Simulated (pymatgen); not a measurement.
# Cs₃Sb₂I₉: powder lines when the lattice is scaled

Cs₃Sb₂I₉ (space group P3̄m1, No. 164), with a = 8.460 Å and c = 10.398 Å. Kinematic patterns for Cu Kα₁ radiation (1.5406 Å), computed for this cell and for copies with all axes scaled by −2.0 % and +2.0 %.

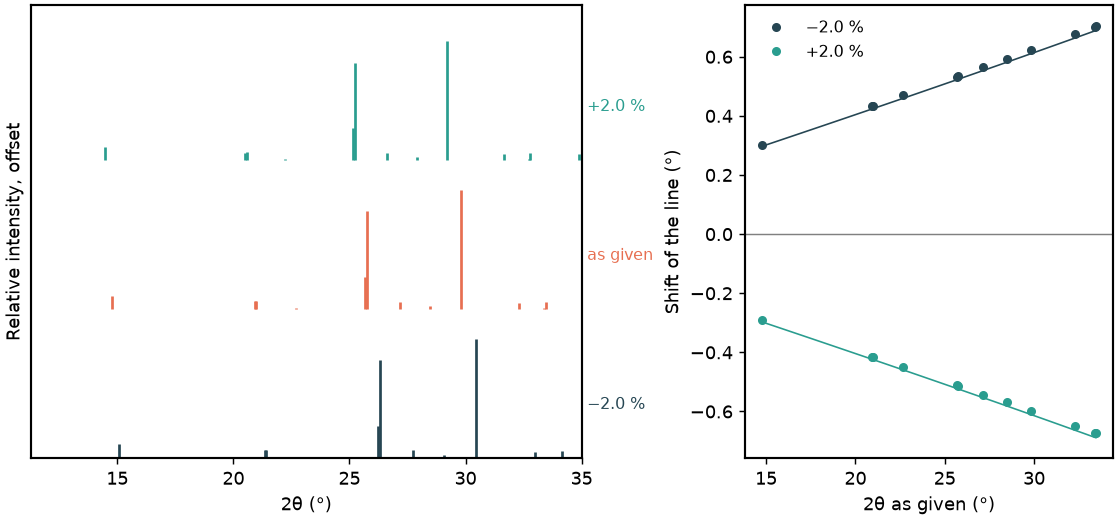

When every axis shrinks by 2.0 %, (011) at 14.78° moves by 0.30° and (211) at 33.46° by 0.70°. Differentiating Bragg's law gives Δ(2θ) = −2 tan θ · Δd/d (the curves on the right), so the same strain shifts lines at high angles most. That's why lattice constants are best taken from them.

Wall times of the underlying runs (pymatgen, X-ray powder pattern, Cs3Sb2I9): 3 runs, 1.4 to 1.5 s each, on 1 thread of Arm Neoverse V1, shared host.
